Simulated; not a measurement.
# Rb3Tl (Fm-3m): convergence test of the k-point mesh in Python

How fine a k-point mesh does Rb3Tl (Fm-3m) need? A script is to give a convergence test of the k-point mesh; the system is Rb3Tl (Fm-3m).

Program: an electronic-structure code, driven from Python. Level of theory: DFT LDA, plane waves, PAW. These are calculated values, not measurements.

### Step 1. The system

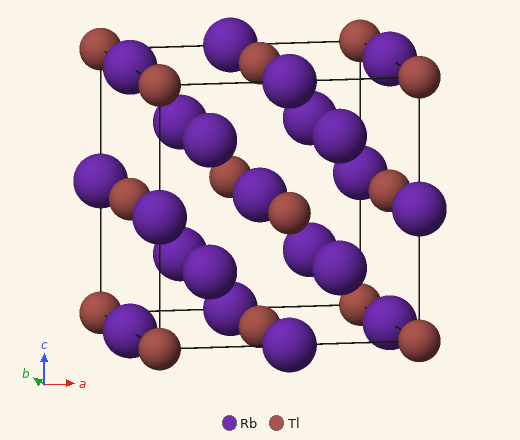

The starting structure, viewed slightly off an axis; rubidium purple, thallium brown. The cell is the conventional one. Atoms on cell faces are repeated.

The script holds or builds the structure itself.

### Step 2. Script

rb3tl_kconv.py

```python
"""Convergence of Rb3Tl with the k-point mesh."""

import dft

xtal = (
    dft.Lattice.of((0.0, 4.912318, 4.912318), (4.912318, 0.0, 4.912318), (4.912318, 4.912318, 0.0))
    .atom("Rb", (0.25, 0.25, 0.25))
    .atom("Rb", (0.75, 0.75, 0.75))
    .atom("Rb", (0.5, 0.5, 0.5))
    .atom("Tl", (0.0, 0.0, 0.0))
)

calc = (
    xtal.calculation()
    .basis(24 * dft.Ha)
    .occupations("Fermi-Dirac", width=0.2)
    .mixing("anderson")
    .functional("LDA")
    .forces()
    .stress()
)

rows = []
for value in [(2, 2, 2), (3, 3, 3), (4, 4, 4), (5, 5, 5)]:
    data = calc.kpoints(*value).run(threads=1).report
    rows.append((value, data["free_energy_ev"] / len(data["lattice"]["sites"]), data["n_iterations"], sum(data["stress_gpa"][i][i] for i in range(3)) / 3, max(abs(f) for row in data["forces_ev_ang"] for f in row), data["n_kpoints"]))

print("        mesh   F/atom (eV)    iterations       P (GPa)  max force (eV/A)      k-points")
for row in rows:
    print(f"{str(row[0]):>12s}  {row[1]:12.5f}  {row[2]:12d}  {row[3]:12.3f}  {row[4]:16.4f}  {row[5]:12d}")

# differences from the last row
for row in rows[:-1]:
    shift = 1000 * (row[1] - rows[-1][1])
    print(f"{row[0]}: {shift:+.2f} meV/atom" + ("  (within 5 meV)" if abs(shift) < 5 else ""))
```

### Step 3. Running it

Command:

```console
python rb3tl_kconv.py
```

Standard output:

```text
        mesh   F/atom (eV)    iterations       P (GPa)  max force (eV/A)      k-points
   (2, 2, 2)   -5164.62763             7        -0.745            0.0000             3
   (3, 3, 3)   -5164.70641             6        -0.930            0.0000             4
   (4, 4, 4)   -5164.70762             9        -0.877            0.0000             8
   (5, 5, 5)   -5164.70637             9        -0.873            0.0000            10
(2, 2, 2): +78.74 meV/atom
(3, 3, 3): -0.04 meV/atom  (within 5 meV)
(4, 4, 4): -1.25 meV/atom  (within 5 meV)
```

Run time: 15 s. Hardware: 1 thread, shared host.

Lines on the test bed's own set-up are left out of the output.

### Step 4. What each run gave

From the records of these 4 runs:

```tsv
run	k mesh	energy from run 4 (meV/atom)	pressure (GPa)	SCF cycles	CPU time (s)
1	[2, 2, 2]	78.74	-0.75	7	1.7
2	[3, 3, 3]	-0.04	-0.93	6	2
3	[4, 4, 4]	-1.25	-0.88	9	4.2
4	[5, 5, 5]	0.00	-0.87	9	5.3
```

Energies are free energies F = E - TS of the smeared occupations. 

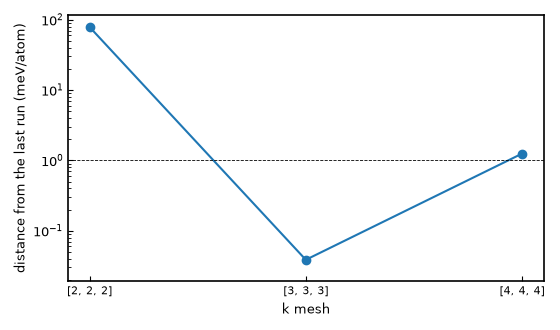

How far each run lies from the last one; the dashed line marks 1 meV/atom.

### Step 5. Outcome

| quantity | value |
| --- | --- |
| runs compared | 4 |
| last run but one, from the last | -1.25 meV/atom |
| within 5 meV/atom of the last run from | [3, 3, 3] |

**Reading.** From 3×3×3 on it stays within 5 meV an atom of the value at 5×5×5; the first row (2×2×2) is off by 78.7 meV and the last but one by 1.25 meV. This holds for F at a smearing of 0.2 eV; a narrower one needs a denser mesh. It goes up and down, since the sum over k-points isn't variational. The pressure moves from -0.75 to -0.87 GPa. What to keep in mind:
- A Fermi-Dirac width this large means warm electrons, whose thermal share enters the free energy.
- Forces vanish by symmetry here and test nothing.
- Pressure is positive in compression.
- Spin-orbit coupling, which matters for elements this heavy, is left out.
- The structure comes from a database of computed cells and needn't be a stable or known phase.
- Shifts are counted from the finest mesh, which is itself no proven limit.
